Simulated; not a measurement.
# Al₂O₃: energy over the lattice constants a and c, part 2 of 3

Aim: map the energy of Al₂O₃ (R3m, No. 160; 5 atoms in the cell) over two coordinates, and find its wells, ridges and stiffness.

DFT PBE, scalar-relativistic, plane waves, PAW. The steps go on from the part before.

### 4 Reference cell

input.yaml

```yaml
crystal:
  lattice:
    - [1.5172123563, 0.8759629623, 5.8351300435]
    - [-1.5172123563, 0.8759629623, 5.8351300435]
    - [0.0, -1.7519259246, 5.8351300435]
  atoms:
    - { symbol: Al, position: [0.807029466, 0.807029466, 0.807029466] }
    - { symbol: Al, position: [0.3067749884, 0.3067749884, 0.3067749884] }
    - { symbol: O, position: [0.97183284, 0.97183284, 0.97183284] }
    - { symbol: O, position: [0.4178835505, 0.4178835505, 0.4178835505] }
    - { symbol: O, position: [0.1934781351, 0.1934781351, 0.1934781351] }
basis:
  ecutwfc: 520.0
kpoints:
  mp_grid: { grid: [9, 9, 9] }
hamiltonian:
  xc: pbe
  pseudopotentials: { kind: paw, paw: { folder: soft_1 } }
scf:
  occupations: { method: gaussian, width: 0.05 }
output:
  forces: true
  stress: true
  eigenvalues: true
```

Command:

```
$ dft run input.yaml --threads 1 --pin off --max-ram 2048MiB --backend cpu --events-out ev --progress --plain --runs-dir out
```

Log (excerpt; [...] marks lines left out):

```text
Warning: RAYON_NUM_THREADS=1 ignored (pool sized by the plan → 1); use --threads N
[...]
Pseudopotentials: kind: paw
Pseudopotential: Al, paw, valence charge 3, recommended cutoff 420 eV (normal), <dir>
Pseudopotential: O, paw, valence charge 6, recommended cutoff 420 eV (normal), <dir>
Functional definition: PBE
[...]
Crystal: 5 atoms, lattice volume = 46.530 Å³
[...]
  atom   5  O      0.00000000     0.00000000    -0.00425911
[...]
--- Stress (GPa, compression-positive) ---
        0.017763       0.000000      -0.000000
        0.000000       0.017763       0.000000
       -0.000000       0.000000      -0.050379
  P = ⅓ Tr σ = -0.0050 GPa (-0.050 kbar)
--- Band table (eV; the first three rows and the last of 85) ---
  k-point 0: bands = ["-12.2104", "-10.5114", "-9.3932", "2.4895", "3.0578", "3.5785", "3.5785", "5.5828", "5.5828", "6.4226", "6.4226", "7.3821", "11.3963", "14.8707", "15.0442", "19.6903"]
[...]
```

It took 7.2 s on 1 thread of Intel Xeon Platinum 8259CL at 2.50GHz (Skylake/Cascade Lake), shared host; peak memory 0.41 GiB.

### 5 The grid

The energy is mapped over the lattice constants a and c of the conventional cell.

First coordinate, lattice constant a (and b): 7 values from 2.822 to 3.247 Å. Second coordinate, lattice constant c: 7 values from 16.11 to 18.91 Å.

Nothing else is relaxed (fractional coordinates fixed). Energies count from the relaxed crystal. Points are written as (first, second).

Below, 8 of the grid's runs; all are launched alike.

### 6 Point (2.822 Å, 17.97 Å)

input.yaml, as its differences from that of step 4:

```diff
@@ -2,5 +2,5 @@
   lattice:
-    - [1.5172123563, 0.8759629623, 5.8351300435]
-    - [-1.5172123563, 0.8759629623, 5.8351300435]
-    - [0.0, -1.7519259246, 5.8351300435]
+    - [1.411, 0.8146412298, 5.9907333333]
+    - [-1.411, 0.8146412298, 5.9907333333]
+    - [0.0, -1.6292824597, 5.9907333333]
   atoms:
```

Command:

```
$ dft run input.yaml --threads 1 --pin off --max-ram 2048MiB --backend cpu --events-out ev --progress --plain --runs-dir out
```

Log (excerpt; [...] marks lines left out):

```text
Warning: RAYON_NUM_THREADS=1 ignored (pool sized by the plan → 1); use --threads N
[...]
[... 4 set-up lines as earlier in the session ...]
[...]
Crystal: 5 atoms, lattice volume = 41.317 Å³
[...]
  atom   5  O      0.00000000    -0.00000000     0.77802781
[...]
--- Stress (GPa, compression-positive) ---
       56.261036       0.000000       0.000000
        0.000000      56.261036       0.000000
        0.000000       0.000000       2.211806
  P = ⅓ Tr σ = 38.2446 GPa (382.446 kbar)
--- Band table (eV; the first three rows and the last of 85) ---
  k-point 0: bands = ["-12.2292", "-9.8850", "-8.2830", "3.3499", "3.5819", "3.9482", "3.9482", "7.4446", "7.4446", "8.3377", "8.3377", "8.7212", "14.1103", "17.6742", "17.8463", "22.3590"]
[...]
```

Wall time 7.3 s (1 thread of Intel Xeon Platinum 8259CL at 2.50GHz (Skylake/Cascade Lake), shared host); peak memory 0.42 GiB.

On the map this point reads 195 meV/atom.

### 7 The run at (2.822 Å, 16.11 Å)

input.yaml, as its differences from that of step 6:

```diff
@@ -2,5 +2,5 @@
   lattice:
-    - [1.411, 0.8146412298, 5.9907333333]
-    - [-1.411, 0.8146412298, 5.9907333333]
-    - [0.0, -1.6292824597, 5.9907333333]
+    - [1.411, 0.8146412298, 5.3683333333]
+    - [-1.411, 0.8146412298, 5.3683333333]
+    - [0.0, -1.6292824597, 5.3683333333]
   atoms:
@@ -24 +24,5 @@
   eigenvalues: true
+  write_density: true
+  write_potential: true
+  elf: true
+  volumetric_format: npy
```

Command:

```
$ dft run input.yaml --threads 1 --pin off --max-ram 2048MiB --backend cpu --events-out ev --progress --plain --runs-dir out
```

Log (excerpt; [...] marks lines left out):

```text
[...]
SCF converged after 8 iterations
Free energy (F): -2782.517653 eV
[...]
E sigma→0 (E₀):  -2782.517653 eV
Fermi energy:    13.640917 eV
[...]
--- Forces (eV/Å), atoms counted from 1 ---
  atom   1  Al    -0.00000000     0.00000000    -0.03281687
  atom   2  Al     0.00000000     0.00000000    -0.15156652
  atom   3  O      0.00000000     0.00000000    -0.05279563
[...]
--- Stress (GPa, compression-positive) ---
       78.562451       0.000000       0.000000
        0.000000      78.562451       0.000000
        0.000000       0.000000      71.298160
  P = ⅓ Tr σ = 76.1410 GPa (761.410 kbar)
--- Band table (eV; the first three rows and the last of 85) ---
  k-point 0: bands = ["-10.7775", "-8.5263", "-7.2888", "4.7580", "5.3782", "6.1938", "6.1938", "7.9931", "7.9931", "9.2521", "9.2521", "10.6200", "16.6619", "19.4163", "20.2121", "24.6760", "24.6760"]
[...]
```

Wall time 11 s (1 thread of Intel Xeon Platinum 8259CL at 2.50GHz (Skylake/Cascade Lake), shared host); peak memory 0.42 GiB.

The maps below are laid out on this run's own conventional cell (a, b, c = 2.822, 2.822, 16.105 Å).

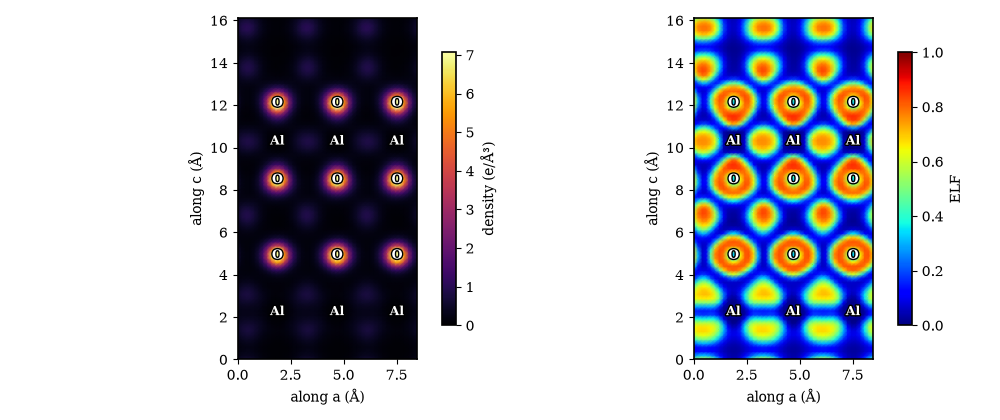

Density (left) and ELF (right) in a lattice plane of the grid's cell (edges 2.82 and 16.10 Å, at 0.333 of the third edge), which holds Al and O. Only atoms in the plane are labelled; the density scale stops at 7.07 e/Å³. Both are smooth fields of the valence electrons: close to the nuclei they are not physical.

Maxima of ELF outside the ion cores: 0.87 on the O–Al line, 0.6 Å from O; 0.86 in the shell around O, 0.6 Å from O.

On the map this point reads 373 meV/atom.

### 8 Grid point (3.105 Å, 17.04 Å)

input.yaml, as its differences from that of step 7:

```diff
@@ -2,5 +2,5 @@
   lattice:
-    - [1.411, 0.8146412298, 5.3683333333]
-    - [-1.411, 0.8146412298, 5.3683333333]
-    - [0.0, -1.6292824597, 5.3683333333]
+    - [1.5526, 0.8963940279, 5.6795333333]
+    - [-1.5526, 0.8963940279, 5.6795333333]
+    - [0.0, -1.7927880559, 5.6795333333]
   atoms:
```

Command:

```
$ dft run input.yaml --threads 1 --pin off --max-ram 2048MiB --backend cpu --events-out ev --progress --plain --runs-dir out
```

Log (excerpt; [...] marks lines left out):

```text
[...]
SCF converged after 7 iterations
Free energy (F): -2784.289327 eV
[...]
E sigma→0 (E₀):  -2784.289327 eV
Fermi energy:    9.043184 eV
[...]
--- Forces (eV/Å), atoms counted from 1 ---
  atom   1  Al     0.00000000    -0.00000000     0.19886151
  atom   2  Al     0.00000000     0.00000000    -0.13913052
  atom   3  O      0.00000000     0.00000000    -0.03143492
[...]
--- Stress (GPa, compression-positive) ---
       -9.924611       0.000000       0.000000
        0.000000      -9.924611      -0.000000
        0.000000      -0.000000       5.725299
  P = ⅓ Tr σ = -4.7080 GPa (-47.080 kbar)
--- Band table (eV; the first three rows and the last of 85) ---
  k-point 0: bands = ["-12.1105", "-10.4255", "-9.5958", "2.2940", "3.1690", "3.7457", "3.7457", "5.1498", "5.1498", "6.0362", "6.0362", "7.2093", "10.8771", "14.4595", "14.6052", "19.0241", "19.0241"]
[...]
```

It took 11 s on 1 thread of Intel Xeon Platinum 8259CL at 2.50GHz (Skylake/Cascade Lake), shared host; peak memory 0.43 GiB.

The maps below are laid out on this run's own conventional cell (a, b, c = 3.105, 3.105, 17.039 Å).

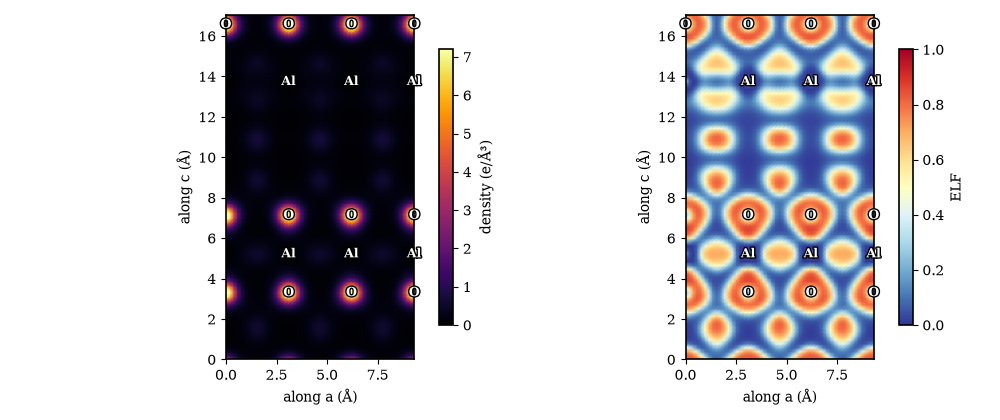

Density (left) and ELF (right) in a lattice plane of the grid's cell (edges 3.11 and 17.04 Å, at 0.000 of the third edge), which holds Al and O. Only atoms in the plane are labelled; the density scale stops at 7.20 e/Å³. Both are smooth fields of the valence electrons: close to the nuclei they are not physical.

The highest ELF values outside the cores: 0.87 on the O–Al line, 0.7 Å from O; 0.86 in the shell around O, 0.6 Å from O.

That is 19 meV/atom from the zero.

### 9 The run at (3.034 Å, 17.04 Å)

input.yaml, as its differences from that of step 8:

```diff
@@ -2,5 +2,5 @@
   lattice:
-    - [1.5526, 0.8963940279, 5.6795333333]
-    - [-1.5526, 0.8963940279, 5.6795333333]
-    - [0.0, -1.7927880559, 5.6795333333]
+    - [1.5172123563, 0.8759629623, 5.6795333333]
+    - [-1.5172123563, 0.8759629623, 5.6795333333]
+    - [0.0, -1.7519259246, 5.6795333333]
   atoms:
@@ -24,5 +24 @@
   eigenvalues: true
-  write_density: true
-  write_potential: true
-  elf: true
-  volumetric_format: npy
```

Command:

```
$ dft run input.yaml --threads 1 --pin off --max-ram 2048MiB --backend cpu --events-out ev --progress --plain --runs-dir out
```

Log (excerpt; [...] marks lines left out):

```text
[...]
SCF converged after 7 iterations
Free energy (F): -2784.341158 eV
[...]
E sigma→0 (E₀):  -2784.341158 eV
Fermi energy:    9.841976 eV
[...]
--- Forces (eV/Å), atoms counted from 1 ---
  atom   1  Al    -0.00000000    -0.00000000     0.09621650
  atom   2  Al     0.00000000     0.00000000    -0.09108393
  atom   3  O      0.00000000    -0.00000000    -0.01699148
[...]
--- Stress (GPa, compression-positive) ---
        2.736161       0.000000      -0.000000
        0.000000       2.736161      -0.000000
       -0.000000      -0.000000      10.918279
  P = ⅓ Tr σ = 5.4635 GPa (54.635 kbar)
--- Band table (eV; the first three rows and the last of 85) ---
  k-point 0: bands = ["-11.9370", "-10.1834", "-9.1812", "2.7235", "3.4532", "4.0467", "4.0467", "5.7096", "5.7096", "6.6303", "6.6303", "7.7685", "11.9155", "15.3643", "15.5439", "20.0938"]
[...]
```

Wall time 6.9 s (1 thread of Intel Xeon Platinum 8259CL at 2.50GHz (Skylake/Cascade Lake), shared host); peak memory 0.42 GiB.

Energy on the map's scale: 8 meV/atom.

### 10 Grid point (3.034 Å, 17.97 Å)

input.yaml, as its differences from that of step 9:

```diff
@@ -2,5 +2,5 @@
   lattice:
-    - [1.5172123563, 0.8759629623, 5.6795333333]
-    - [-1.5172123563, 0.8759629623, 5.6795333333]
-    - [0.0, -1.7519259246, 5.6795333333]
+    - [1.5172123563, 0.8759629623, 5.9907333333]
+    - [-1.5172123563, 0.8759629623, 5.9907333333]
+    - [0.0, -1.7519259246, 5.9907333333]
   atoms:
@@ -24 +24,5 @@
   eigenvalues: true
+  write_density: true
+  write_potential: true
+  elf: true
+  volumetric_format: npy
```

Command:

```
$ dft run input.yaml --threads 1 --pin off --max-ram 2048MiB --backend cpu --events-out ev --progress --plain --runs-dir out
```

Log (excerpt; [...] marks lines left out):

```text
Warning: RAYON_NUM_THREADS=1 ignored (pool sized by the plan → 1); use --threads N
[...]
[... 4 set-up lines as earlier in the session ...]
[...]
Crystal: 5 atoms, lattice volume = 47.771 Å³
[...]
  atom   5  O      0.00000000     0.00000000    -0.01886062
[...]
--- Stress (GPa, compression-positive) ---
       -2.130531       0.000000       0.000000
        0.000000      -2.130531       0.000000
        0.000000       0.000000      -9.366358
  P = ⅓ Tr σ = -4.5425 GPa (-45.425 kbar)
--- Band table (eV; the first three rows and the last of 85) ---
  k-point 0: bands = ["-12.5315", "-10.7773", "-9.5865", "2.2712", "2.6682", "3.1043", "3.1043", "5.4700", "5.4700", "6.2406", "6.2406", "7.0083", "10.8758", "14.3290", "14.6619", "19.2767", "19.2767"]
[...]
```

Run time: 12 s. Hardware: 1 thread of Intel Xeon Platinum 8259CL at 2.50GHz (Skylake/Cascade Lake), shared host; peak memory 0.44 GiB.

That is 7 meV/atom from the zero.

### 11 The run at (2.822 Å, 17.51 Å)

input.yaml, as its differences from that of step 10:

```diff
@@ -2,5 +2,5 @@
   lattice:
-    - [1.5172123563, 0.8759629623, 5.9907333333]
-    - [-1.5172123563, 0.8759629623, 5.9907333333]
-    - [0.0, -1.7519259246, 5.9907333333]
+    - [1.411, 0.8146412298, 5.8351300435]
+    - [-1.411, 0.8146412298, 5.8351300435]
+    - [0.0, -1.6292824597, 5.8351300435]
   atoms:
@@ -24,5 +24 @@
   eigenvalues: true
-  write_density: true
-  write_potential: true
-  elf: true
-  volumetric_format: npy
```

Command:

```
$ dft run input.yaml --threads 1 --pin off --max-ram 2048MiB --backend cpu --events-out ev --progress --plain --runs-dir out
```

Log (excerpt; [...] marks lines left out):

```text
Warning: RAYON_NUM_THREADS=1 ignored (pool sized by the plan → 1); use --threads N
[...]
[... 4 set-up lines as earlier in the session ...]
[...]
Crystal: 5 atoms, lattice volume = 40.243 Å³
[...]
  atom   5  O      0.00000000    -0.00000000     0.89643076
[...]
--- Stress (GPa, compression-positive) ---
       60.510818       0.000000       0.000000
        0.000000      60.510818       0.000000
        0.000000       0.000000      15.717307
  P = ⅓ Tr σ = 45.5796 GPa (455.796 kbar)
--- Band table (eV; the first three rows and the last of 85) ---
  k-point 0: bands = ["-11.7925", "-9.6494", "-8.0692", "3.8269", "3.8568", "4.5129", "4.5129", "7.5568", "7.5568", "8.5240", "8.5240", "9.1670", "14.7603", "18.1254", "18.3144", "23.2574"]
[...]
```

It took 9.7 s on 1 thread of Intel Xeon Platinum 8259CL at 2.50GHz (Skylake/Cascade Lake), shared host; peak memory 0.41 GiB.

Energy on the map's scale: 207 meV/atom.

### 12 The run at (3.176 Å, 17.04 Å)

input.yaml, as its differences from that of step 11:

```diff
@@ -2,5 +2,5 @@
   lattice:
-    - [1.411, 0.8146412298, 5.8351300435]
-    - [-1.411, 0.8146412298, 5.8351300435]
-    - [0.0, -1.6292824597, 5.8351300435]
+    - [1.588, 0.9168322275, 5.6795333333]
+    - [-1.588, 0.9168322275, 5.6795333333]
+    - [0.0, -1.8336644549, 5.6795333333]
   atoms:
@@ -24 +24,5 @@
   eigenvalues: true
+  write_density: true
+  write_potential: true
+  elf: true
+  volumetric_format: npy
```

Command:

```
$ dft run input.yaml --threads 1 --pin off --max-ram 2048MiB --backend cpu --events-out ev --progress --plain --runs-dir out
```

Log (excerpt; [...] marks lines left out):

```text
[...]
SCF converged after 7 iterations
Free energy (F): -2784.083909 eV
[...]
E sigma→0 (E₀):  -2784.083909 eV
Fermi energy:    8.286805 eV
[...]
--- Forces (eV/Å), atoms counted from 1 ---
  atom   1  Al     0.00000000     0.00000000     0.30089319
  atom   2  Al     0.00000000    -0.00000000    -0.18122544
  atom   3  O      0.00000000    -0.00000000    -0.05727020
[...]
--- Stress (GPa, compression-positive) ---
      -19.697518       0.000000       0.000000
        0.000000     -19.697518       0.000000
        0.000000       0.000000       1.176879
  P = ⅓ Tr σ = -12.7394 GPa (-127.394 kbar)
--- Band table (eV; the first three rows and the last of 85) ---
  k-point 0: bands = ["-12.2858", "-10.6533", "-9.9949", "1.8818", "2.8892", "3.4598", "3.4598", "4.6300", "4.6300", "5.4882", "5.4882", "6.6782", "9.8954", "13.5956", "13.7580", "18.0140", "18.0140"]
[...]
```

Wall time 15 s (1 thread of Intel Xeon Platinum 8259CL at 2.50GHz (Skylake/Cascade Lake), shared host); peak memory 0.44 GiB.

Energy on the map's scale: 60 meV/atom.

### 13 The run at (3.176 Å, 17.51 Å)

input.yaml, as its differences from that of step 12:

```diff
@@ -2,5 +2,5 @@
   lattice:
-    - [1.588, 0.9168322275, 5.6795333333]
-    - [-1.588, 0.9168322275, 5.6795333333]
-    - [0.0, -1.8336644549, 5.6795333333]
+    - [1.588, 0.9168322275, 5.8351300435]
+    - [-1.588, 0.9168322275, 5.8351300435]
+    - [0.0, -1.8336644549, 5.8351300435]
   atoms:
```

Command:

```
$ dft run input.yaml --threads 1 --pin off --max-ram 2048MiB --backend cpu --events-out ev --progress --plain --runs-dir out
```

Log (excerpt; [...] marks lines left out):

```text
Warning: RAYON_NUM_THREADS=1 ignored (pool sized by the plan → 1); use --threads N
[...]
[... 4 set-up lines as earlier in the session ...]
[...]
Crystal: 5 atoms, lattice volume = 50.973 Å³
[...]
  atom   5  O      0.00000000    -0.00000000    -0.29274482
[...]
--- Stress (GPa, compression-positive) ---
      -21.485924       0.000000       0.000000
        0.000000     -21.485924       0.000000
        0.000000       0.000000      -7.444290
  P = ⅓ Tr σ = -16.8054 GPa (-168.054 kbar)
--- Band table (eV; the first three rows and the last of 85) ---
  k-point 0: bands = ["-12.4933", "-10.9914", "-10.1924", "1.6757", "2.5536", "3.0524", "3.0524", "4.5056", "4.5056", "5.2796", "5.2796", "6.3386", "9.4377", "13.0375", "13.3288", "17.6598", "17.6598"]
[...]
```

Wall time 14 s (1 thread of Intel Xeon Platinum 8259CL at 2.50GHz (Skylake/Cascade Lake), shared host); peak memory 0.45 GiB.

That is 65 meV/atom from the zero.

(Continued in part 3 of 3.)
